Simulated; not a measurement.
**The (111) face of bcc Ba (12-atom slab): surface electronic structure**

Aim: the bands that angle-resolved photoemission would see on the (111) face of bcc Ba (12-atom slab), and the vacuum level.

Main program and level: unnamed code; DFT, PBEsol, plane-wave PAW, default files, scalar-relativistic.

The database entry behind the starting cell differs from later determinations by our own check (0.1 to 0.3 % short, probably kX units), so it need not match the best structure at ambient conditions.

**1. The structure**

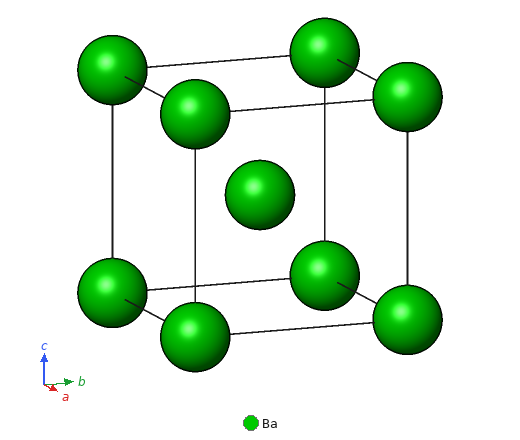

The starting structure, seen slightly off an axis (barium green). This picture shows the conventional cell, with its axes. Some periodic images of atoms are drawn too.

**2. The crystal that the slab is cut from**

The crystal itself, as given and without relaxation, is the reference for what the surface changes.

The input, input.yaml:

```yaml
crystal:
  lattice:
    - [-2.5065, 2.5065, 2.5065]
    - [2.5065, -2.5065, 2.5065]
    - [2.5065, 2.5065, -2.5065]
  atoms:
    - { symbol: Ba, position: [0.0, 0.0, 0.0] }
kpoints:
  mp_grid: { grid: [12, 12, 12] }
scf:
  occupations: { method: fermi_dirac, width: 0.05 }
  n_extra_bands: 12
hamiltonian:
  xc: pbesol
  pseudopotentials: { kind: paw }
output:
  forces: true
  stress: true
  dos:
    projected: true
    de: 0.05
    e_range: [-30, 12]
    nscf_kmesh: { grid: [16, 16, 16] }
```

The run is started by

```
$ dft run input.yaml --threads 4 --pin off --max-ram 14336MiB --backend cpu --events-out ev --progress --plain --runs-dir out
```

Numbers of over 12 decimals in the logs are rounded to 6 here.

The log of the run:

```text
scf.n_extra_bands = 12 over 5 filled bands (N_el = 10.0): the run solves 17 bands
Engine: dft, aarch64-unknown-linux-gnu
Pseudopotentials: kind: paw
Pseudopotential: Ba, paw, valence charge 10, recommended cutoff 420 eV (normal), Ba.paw
Functional definition: PBEsol
  exchange = pbesol_x
  correlation = pbesol_c
Crystal: 1 atoms, lattice volume = 62.989 Å³
Basis set: ecut = 420 eV, 1253 PW (Γ), exchange–correlation on 60×60×60 points (8 copies of the dense FFT grid, shifted against one another)
Bands: 17, of which v1, the nominal top of the filled ones, is band 5 counted from 1 (4 counted from 0)
Symmetry: 48 space group operations
Space group: Im-3m (ITA 229), of the structure as read, at distance tolerance 4.0e-5 Å
k-points: 72 of 1728
Non-local potential: Ba, projectors of the file, l = 0: 3, l = 1: 2, l = 2: 2, l = 3: 2
PAW form: soft (Blöchl's): semilocal exchange-correlation on the pseudo side does not see the compensation charge
PAW frozen core: Ba, regenerated for the run's functional, and the local potential with it (the file was generated under x = pbe(κ = 0.804, μ = 0.219515), c = pbe(β = 0.066725))
PAW one-centre angular grid: Ba, 194 points (default); XC on 64 Gauss nodes
Initial density: superposition of atomic densities (neutral atoms: chi_scale 0, normalization atom), corrected by the library's trained network
Initial wavefunctions: pseudopotential atomic-orbital guess
Functional: x = pbesol(κ = 0.804, μ = 0.123457), c = pbesol(β = 0.046)
SCF iter   1: F=—  HF=-5862.603881 eV  |F-HF|=—  |Δ(HF+E_count)|=         —  Δρ=1.63e-3  dr2=1.52e-3  ethr=1.77e-3  ⟨swp⟩=6.8  Hψ=9313  notcnv=0  defer=125
preconditioner: auto → Kerker (q_TF=auto, 2.008 Å⁻¹)  [metal: Δε(μ)=0.044 eV  Ē_g=5.542 eV  σ=0.050 eV  W_gap=0.22  n_scr=12 (ndim 8)  ℏωp=6.6 eV  f_vac=0.000  D(μ)=1.29/eV (n_scr^D=12)]
SCF iter   2: F=—  HF=-5862.604120 eV  |F-HF|=—  |Δ(HF+E_count)|=   2.39e-4  Δρ=1.01e-3  dr2=6.83e-4  ethr=1.52e-5  ⟨swp⟩=2.0  Hψ=2014  notcnv=0  defer=358
SCF iter   3: F=—  HF=-5862.604119 eV  |F-HF|=—  |Δ(HF+E_count)|=   1.32e-6  Δρ=1.36e-4  dr2=1.57e-5  ethr=6.83e-6  ⟨swp⟩=2.0  Hψ=892  notcnv=0  defer=358
SCF iter   4: F=—  HF=-5862.604124 eV  |F-HF|=—  |Δ(HF+E_count)|=   5.52e-6  Δρ=4.90e-5  dr2=9.41e-7  ethr=1.57e-7  ⟨swp⟩=2.4  Hψ=1120  notcnv=0  defer=358
iter 5 did not close the SCF: its close was put off for the readings that it lacked (scf_convergence_deferred on its scf_iter line)
SCF iter   5: F=-5862.604125 eV  HF=-5862.604125 eV  |F-HF|=2.41e-8  |Δ(HF+E_count)|=   9.62e-7  Δρ=6.99e-6  dr2=3.54e-8  ethr=9.41e-9  ⟨swp⟩=2.8  Hψ=1109  notcnv=0  defer=358
SCF iter   6: F=-5862.604125 eV  HF=-5862.604125 eV  |F-HF|=1.18e-9  |Δ(HF+E_count)|=   2.52e-8  Δρ=1.64e-6  dr2=2.21e-9  ethr=3.54e-10  ⟨swp⟩=7.1  Hψ=7562  notcnv=0
SCF 1 converged in 6 iterations: F = -5862.604125 eV  dr2 = 2.21e-9
  greatest PAW one-centre occupation: 0.959 electrons in one spin orbital (limit 2), on the Ba atom at site 0 (counted from 0), in its partial waves of l = 0
NSCF: frozen V_eff on 145 k-points
SCF converged after 6 iterations
Free energy (F): -5862.604125 eV
Harris-Foulkes:  -5862.604125 eV  (|F-HF|=1.18e-9)
Internal energy: -5862.593523 eV  (E = F + TS)
E sigma→0 (E₀):  -5862.598824 eV
Entropy (-TS):   -0.010603 eV (-10.603 meV/atom)
Fermi energy:    5.720627 eV
--- Per-component energies (eV) ---
  E_band       = -85.757202
  E_kinetic    = 166.287362
  E_local      = -378.290719  (includes V_loc(G=0)·N_el)
  E_nonlocal   = 58.424106
  E_hartree    = 118.955633
  E_xc         = -164.976218
  E_vxc        = -133.129751  (∫ρ·V_xc dr)
  E_paw        = -5140.467364  (= ΣΔE_a)
  E_vpaw       = -36.959728  (= ΣTr[D̂ρ^β])
  E_aug_tail   = -0.000002  (compensation charges beyond the density's cutoff)
  E_ewald      = -522.677753
  E_core_change = 0.151433  (= ΣΔE_core)
  E_smearing   = -0.010603  (= −TS)
  E_closure    = 0.000000  (closes the sum)
  Σ components = -5862.604125   (vs F -5862.604125, Δ=0.00e0)
--- Forces (eV/Å), atoms counted from 1 ---
  atom   1  Ba    -0.00000000     0.00000000    -0.00000000
  max |Σ_I F_I| component: 1.44e-32 eV/Å
--- Stress (GPa, compression-positive) ---
       -0.658834      -0.000000       0.000000
       -0.000000      -0.658834       0.000000
       -0.000000       0.000000      -0.658834
  P = ⅓ Tr σ = -0.6588 GPa (-6.588 kbar)
--- Band table (eV; the first three rows and the last of 72) ---
  k-point 0: bands = [... 1 lower, -8.0536, -8.0536, -8.0536, 2.9624, 7.5449, 7.5449, 7.5449, 8.9789, ... 8 higher]
  k-point 1: bands = [... 1 lower, -8.0871, -8.0639, -8.0538, 3.0929, 7.4319, 7.4788, 7.6705, 8.7696, ... 8 higher]
  k-point 2: bands = [... 1 lower, -8.1769, -8.0919, -8.0543, 3.4583, 7.1666, 7.2133, 8.0403, 8.5986, ... 8 higher]
  k-point 71: bands = [... 1 lower, -8.3772, -8.3772, -8.3772, 5.1942, 5.1942, 9.7278, 9.7278, 9.7278, ... 8 higher]
```

Wall time 2.2 s (4 threads of Arm Neoverse V2, shared host); peak memory 0.38 GiB.

The column dr2 measures how far the density is from self-consistency, as an energy; F and HF (Harris–Foulkes) agree once it is small.

Numbers from this step:

| Quantity | Value |
| --- | --- |
| free energy | -5862.6041 eV |
| energy at zero smearing | -5862.5988 eV |
| smearing term TS | 0.01060 eV |
| Fermi energy | 5.721 eV |
| symmetry operations | 48 |
| pressure | -0.6588 GPa |
| zero of energy | Fermi level |
| share of occupied states in no projected shell | 0.0588 of the occupied states in the window |
| DOS at the Fermi level | 1.190 states/eV/cell |

Maxima picked by a test of local sharpness, so broad peaks and shoulders can be missing; peaks within 0.45 eV of a curve's cut are left out. Valence peaks, by row:

```tsv
photon energy (eV)	binding energy (eV)	height (% of the maximum within 13 eV)	main shell	its share (%)
21.2	0.25	100	Ba 5d*	98.89
150	28.8	3898	Ba 5s	99.86
150	13.95	2727	Ba 5p	99.79
150	0.4	100	Ba 6s	82.56
1487	28.8	1598	Ba 5s	99.87
1487	13.95	3144	Ba 5p	99.94
1487	0.25	100	Ba 5d*	74.7
5415	28.8	3677	Ba 5s	99.88
5415	13.95	5111	Ba 5p	99.91
5415	0.3	100	Ba 6s	61.21
```

The spectra weight each projected shell by its atomic cross section (Dirac–Hartree–Slater) and angular factor, for linear light with the analyser at 10° from the polarisation. Broadening, on top of any smearing of the DOS itself: a Gaussian of 0.35 eV and a Lorentzian of 0.05 eV plus 0 times the binding energy (full widths), Fermi edge at 20 K. Curves are cut 10 eV under the photon energy, above any shell that the free atom's threshold puts out of reach, or at the lower edge of the window: 11.2 eV at 21.2 eV, 30 eV at 150 eV, 30 eV at 1486.7 eV and 30 eV at 5414.7 eV. Dipole terms alone, which is rough above 3 keV; no background, satellites or final-state effects.

Share of each shell in the spectrum's area (%), by photon energy:

```tsv
shell	21.2 eV	150 eV	1486.7 eV	5414.7 eV
Ba 5s	0.0	49.3	26.4	33.8
Ba 6s	2.5	3.9	1.8	2.3
Ba 5p	0.0	46.4	69.8	63.3
Ba 5d*	97.2	0.5	2.0	0.6
```

Cross sections used, in Mb an electron:

```tsv
shell	21.2 eV	150 eV	1486.7 eV	5414.7 eV
Ba 5s	-	0.044	0.0014	1.3e-4
Ba 6s	0.019	0.0047	1.3e-4	1.2e-5
Ba 5p	-	0.029	0.0014	9.2e-5
Ba 5d*	2.4	0.0069	4.6e-4	1.1e-5
```

At the Fermi level the DOS is 1.19 states/eV a cell.

**3. Relaxing the atoms**

System of this step: Ba. The cell holds 12 atoms: 12 Ba. Its edges and angles: a = 7.089 Å, b = 7.089 Å, c = 29.918 Å, α = 90.0°, β = 90.0°, γ = 60.0°. It derives from Ba. How the cell was made: stoichiometric; both faces alike. Regions: L1, 1 atom (1 Ba); L2, 1 atom (1 Ba); L3, 1 atom (1 Ba); mid, 2 atoms (2 Ba); rest, 7 atoms (7 Ba). Vacuum lies along c.

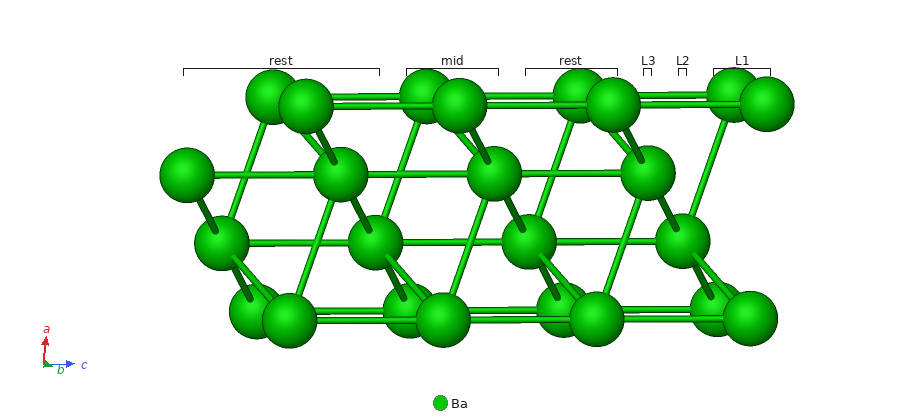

The cell of this step (barium green). Some periodic images of atoms are drawn too.

Levels and vacuum steps follow bond lengths, so the atoms are relaxed first. 4 atoms are held to stand for the bulk.

The input, input.yaml:

```yaml
crystal:
  lattice:
    - [7.0894525882, 0.0, 0.0]
    - [3.5447262941, 6.1396460403, 0.0]
    - [0.0, 0.0, 29.918412947]
  atoms:
    - { symbol: Ba, position: [0.0, 0.0, 0.76603037] }
    - { symbol: Ba, position: [0.333333333, 0.333333333, 0.717661212] }
    - { symbol: Ba, position: [0.666666667, 0.666666667, 0.669292054] }
    - { symbol: Ba, position: [0.0, 0.0, 0.620922896] }
    - { symbol: Ba, position: [0.333333333, 0.333333333, 0.572553737] }
    - { symbol: Ba, position: [0.666666667, 0.666666667, 0.524184579] }
    - { symbol: Ba, position: [0.0, 0.0, 0.475815421] }
    - { symbol: Ba, position: [0.333333333, 0.333333333, 0.427446263] }
    - { symbol: Ba, position: [0.666666667, 0.666666667, 0.379077104] }
    - { symbol: Ba, position: [0.0, 0.0, 0.330707946] }
    - { symbol: Ba, position: [0.333333333, 0.333333333, 0.282338788] }
    - { symbol: Ba, position: [0.666666667, 0.666666667, 0.23396963] }
kpoints:
  mp_grid: { grid: [6, 6, 1] }
scf:
  occupations: { method: fermi_dirac, width: 0.05 }
  n_extra_bands: 11
hamiltonian:
  xc: pbesol
  pseudopotentials: { kind: paw }
output:
  forces: true
  write_potential: true
  volumetric_format: []
relax:
  f_tol: 0.03
  max_steps: 45
  constraints: [{ sites: [4, 5, 6, 7] }]
```

The log of the run:

```text
[...]
Crystal: 12 atoms, lattice volume = 1302.251 Å³
Basis set: ecut = 420 eV, 25473 PW (Γ), exchange–correlation on 96×96×400 points (8 copies of the dense FFT grid, shifted against one another)
Bands: 71, of which v1, the nominal top of the filled ones, is band 60 counted from 1 (59 counted from 0)
Symmetry: 12 space group operations
[...]
k-points: 7 of 36
[...]
SCF iter   1: F=—  HF=-70348.753678 eV  |F-HF|=—  |Δ(HF+E_count)|=         —  Δρ=1.43e-3  dr2=3.06e-1  ethr=1.77e-3  ⟨swp⟩=21.4  Hψ=3839  notcnv=0
[...]
SCF iter   6: F=-70348.755070 eV  HF=-70348.755071 eV  |F-HF|=1.79e-6  |Δ(HF+E_count)|=   2.74e-6  Δρ=4.40e-6  dr2=3.15e-6  ethr=1.87e-8  ⟨swp⟩=19.4  Hψ=6251  notcnv=0
SCF 1 converged in 6 iterations: F = -70348.755070 eV  dr2 = 3.15e-6
[...]
relax step   1: F+E_penalty+E_count = -70348.75506952 eV  Δ(F+E_penalty+E_count) = +0.000e0 eV  max|allowed force component| = 3.031e-1 eV/Å  Δτ_max = 0.0000 Å  (6 SCF iters, dr2 threshold 2.25e-5 eV, accepted)
[...]
iter 1 solved again at ethr=1.25e-4 eV; its pass at ethr=3.10e-3 eV (dr2=1.49e-1 eV) is discarded
[...]
SCF iter   6: F=-70348.835344 eV  HF=-70348.835347 eV  |F-HF|=3.14e-6  |Δ(HF+E_count)|=   5.87e-7  Δρ=8.22e-6  dr2=4.38e-6  ethr=4.79e-9  ⟨swp⟩=17.9  Hψ=5869  notcnv=0
SCF 2 converged in 6 iterations: F = -70348.835344 eV  dr2 = 4.38e-6
relax step   2: F+E_penalty+E_count = -70348.83534413 eV  Δ(F+E_penalty+E_count) = -8.027e-2 eV  max|allowed force component| = 1.994e-1 eV/Å  Δτ_max = 0.1311 Å  (6 SCF iters, dr2 threshold 5.74e-6 eV, accepted)
SCF iter   1: F=—  HF=-70348.913522 eV  |F-HF|=—  |Δ(HF+E_count)|=         —  Δρ=1.42e-3  dr2=2.38e-1  ethr=2.98e-3  ⟨swp⟩=6.9  Hψ=1403  notcnv=0
[...]
SCF iter   7: F=-70348.891805 eV  HF=-70348.891806 eV  |F-HF|=5.46e-7  |Δ(HF+E_count)|=   4.75e-7  Δρ=3.64e-6  dr2=8.64e-7  ethr=2.07e-9  ⟨swp⟩=17.0  Hψ=5567  notcnv=0
SCF 3 converged in 7 iterations: F = -70348.891805 eV  dr2 = 8.64e-7
relax step   3: F+E_penalty+E_count = -70348.89180506 eV  Δ(F+E_penalty+E_count) = -5.646e-2 eV  max|allowed force component| = 3.097e-2 eV/Å  Δτ_max = 0.1925 Å  (7 SCF iters, dr2 threshold 2.48e-6 eV, accepted)
SCF iter   1: F=—  HF=-70348.892809 eV  |F-HF|=—  |Δ(HF+E_count)|=         —  Δρ=1.88e-4  dr2=1.68e-2  ethr=2.74e-5  ⟨swp⟩=3.9  Hψ=943  notcnv=0
[...]
SCF iter   6: F=-70348.892403 eV  HF=-70348.892403 eV  |F-HF|=1.16e-8  |Δ(HF+E_count)|=   1.82e-8  Δρ=7.63e-7  dr2=2.06e-8  ethr=8.33e-11  ⟨swp⟩=15.4  Hψ=4360  notcnv=0
SCF 4 converged in 6 iterations: F = -70348.892403 eV  dr2 = 2.06e-8
relax step   4: F+E_penalty+E_count = -70348.89240347 eV  Δ(F+E_penalty+E_count) = -5.984e-4 eV  max|allowed force component| = 6.881e-3 eV/Å  Δτ_max = 0.0243 Å  (6 SCF iters, accepted)
NSCF: frozen V_eff on 7 k-points
the band table was solved once a step of the walk had ended and its energy, with any forces and stress, was formed, with the checks that follow a solve (2729 applications of the Hamiltonian). They found nothing against the state; the energy, forces and stress were not computed again (output.eigenvalues in the input reference)
WARN: The output density's exchange-correlation potential varies sharply where the density is thin. Do not read a vacuum level from v_tot or v_xc, or from such a field of the output density. On a cell that repeats whose density bears no net charge and no dipole along the vacuum's axis use v_es (v_loc + v_h of the components); under efield.dipole_correction with no amplitude use v_es + v_field, which holds any externa [...]
SCF converged after 6 iterations
Free energy (F): -70348.892403 eV
[...]
Internal energy: -70348.756494 eV  (E = F + TS)
E sigma→0 (E₀):  -70348.824449 eV
Entropy (-TS):   -0.135910 eV (-11.326 meV/atom)
Fermi energy:    2.392946 eV
[...]
--- Forces (eV/Å), atoms counted from 1 ---
  atom   1  Ba     0.00000000    -0.00000000    -0.00473085
  atom   2  Ba    -0.00000000    -0.00000000     0.00271889
  atom   3  Ba    -0.00000000     0.00000000    -0.00122820
  atom   4  Ba    -0.00000000     0.00000000     0.00688050
  atom   5  Ba     0.00000000    -0.00000000    -0.22295178
  atom   6  Ba    -0.00000000    -0.00000000     0.00302794
  atom   7  Ba    -0.00000000     0.00000000    -0.00302794
  atom   8  Ba     0.00000000     0.00000000     0.22295178
  atom   9  Ba     0.00000000    -0.00000000    -0.00688050
  atom  10  Ba     0.00000000    -0.00000000     0.00122820
  atom  11  Ba     0.00000000     0.00000000    -0.00271889
  atom  12  Ba     0.00000000     0.00000000     0.00473085
  max |Σ_I F_I| component: 2.31e-18 eV/Å
--- Band table (eV; the first three rows and the last of 7) ---
  k-point 0: bands = [... 56 lower, 2.1444, 2.4893, 2.4893, 2.4942, 2.6414, 2.6466, 2.7360, 2.7360, ... 7 higher]
  k-point 1: bands = [... 56 lower, 2.1775, 2.2355, 2.2682, 2.3480, 2.4431, 2.5624, 2.6417, 2.7216, ... 7 higher]
  k-point 2: bands = [... 56 lower, 2.0011, 2.1437, 2.2175, 2.2853, 2.4698, 2.4877, 2.5578, 2.7459, ... 7 higher]
  k-point 6: bands = [... 56 lower, 1.8650, 1.9577, 1.9577, 1.9687, 2.5492, 2.5492, 2.8268, 2.8643, ... 7 higher]
--- Relaxed structure (4 steps of the walk, 4 accepted, 0 SCFs on fresh bases) ---
  F+E_penalty+E_count = -70348.89240347 eV   max|allowed force component| = 6.881e-3 eV/Å
  atoms:
    - { symbol: Ba, position: [0, 0, 0.759842] }
    - { symbol: Ba, position: [0.333333, 0.333333, 0.706525] }
    - { symbol: Ba, position: [0.666667, 0.666667, 0.671416] }
    - { symbol: Ba, position: [0, 0, 0.620552] }
    - { symbol: Ba, position: [0.333333, 0.333333, 0.572553737] }
    - { symbol: Ba, position: [0.666667, 0.666667, 0.524184579] }
    - { symbol: Ba, position: [0.0, 0.0, 0.475815] }
    - { symbol: Ba, position: [0.333333, 0.333333, 0.427446] }
    - { symbol: Ba, position: [0.666667, 0.666667, 0.379448] }
    - { symbol: Ba, position: [0, 0, 0.328584] }
    - { symbol: Ba, position: [0.333333, 0.333333, 0.293475] }
    - { symbol: Ba, position: [0.666667, 0.666667, 0.240158] }
```

Run time: 42 s. Hardware: 4 threads; peak memory 2.6 GiB; 2.8 min of CPU time.

Step by step:

```tsv
step	energy less that of the first step (eV)	largest force component (eV/Å)
1	0.0000	0.3031
2	-0.0803	0.1994
3	-0.1367	0.0310
4	-0.1373	0.0069
```

The run keeps the 12 symmetry operations that it works with, so distortions that break them were not tested.

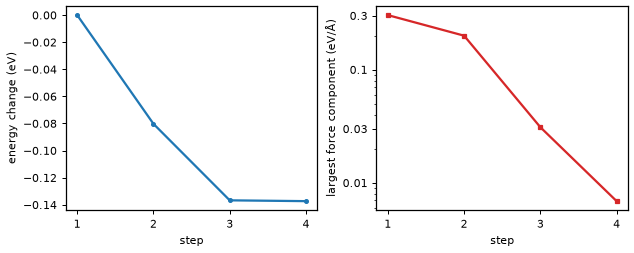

Energy and largest force along the relaxation.

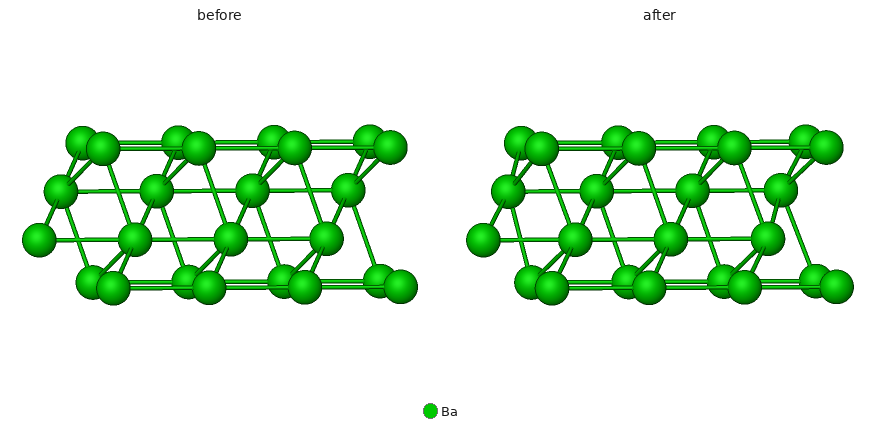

Before and after, at one scale.

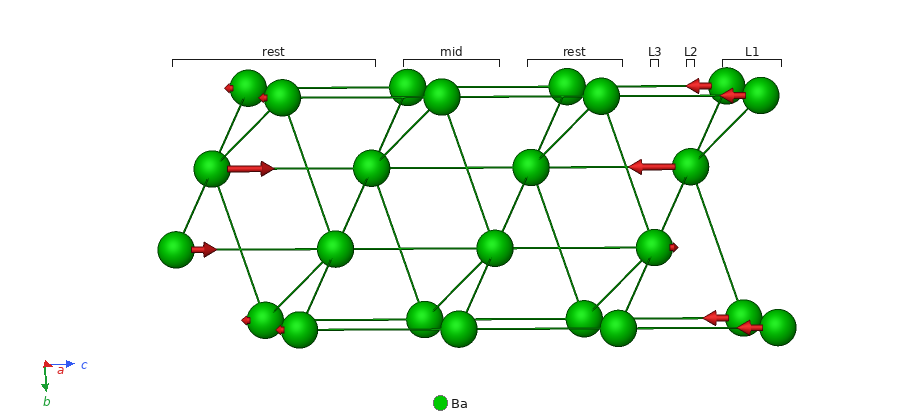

Displacements in the relaxation, exaggerated; the longest in the cell stands for 0.33 Å. Some periodic images of atoms are drawn too.

The atoms that moved most (Å):

```tsv
atom	dx	dy	dz	length
Ba2	0.000	0.000	-0.333	0.333
Ba11	0.000	0.000	0.333	0.333
Ba12	0.000	0.000	0.185	0.185
Ba1	0.000	0.000	-0.185	0.185
Ba10	0.000	0.000	-0.064	0.064
Ba3	0.000	0.000	0.064	0.064
Ba4	0.000	0.000	-0.011	0.011
Ba9	0.000	0.000	0.011	0.011
```

Final coordinates:

```cif
data_structure
_symmetry_space_group_name_H-M 'P 1'
_symmetry_Int_Tables_number 1
_cell_length_a 7.0895
_cell_length_b 7.0895
_cell_length_c 29.9184
_cell_angle_alpha 90.000
_cell_angle_beta 90.000
_cell_angle_gamma 60.000
_cell_volume 1302.25
loop_
_atom_site_label
_atom_site_type_symbol
_atom_site_fract_x
_atom_site_fract_y
_atom_site_fract_z
_atom_site_occupancy
Ba1 Ba 0.00000 0.00000 0.75984 1
Ba2 Ba 0.33333 0.33333 0.70652 1
Ba3 Ba 0.66667 0.66667 0.67142 1
Ba4 Ba 0.00000 0.00000 0.62055 1
Ba5 Ba 0.33333 0.33333 0.57255 1
Ba6 Ba 0.66667 0.66667 0.52418 1
Ba7 Ba 0.00000 0.00000 0.47582 1
Ba8 Ba 0.33333 0.33333 0.42745 1
Ba9 Ba 0.66667 0.66667 0.37945 1
Ba10 Ba 0.00000 0.00000 0.32858 1
Ba11 Ba 0.33333 0.33333 0.29348 1
Ba12 Ba 0.66667 0.66667 0.24016 1
```

This step gave:

```
free energy               : -70348.8924 eV
energy at zero smearing   : -70348.8244 eV
smearing term TS          : 0.1359 eV
Fermi energy              : 2.393 eV
symmetry operations       : 12
work function, upper face : 2.401 eV
work function, lower face : 2.401 eV
```

The relaxation ends 11 meV an atom lower, with a largest force component of 0.0069 eV/Å on the free atoms.

(Continued in part 2 of 3.)

[Logs are printed without paths, hosts, clocks, repeated set-up lines and the standing remarks that a program may print on its own settings, such as how far it seeks lower states.]

[Hosts, paths, dates, database ids (printed as entryN), source tags and the programs' standing remarks are cut or masked in the printed files.]

[Maps of the electrostatic potential energy from the program leave out the sawtooth potential of an applied field or a dipole correction, so their vacuum need not be flat; work functions include it.]
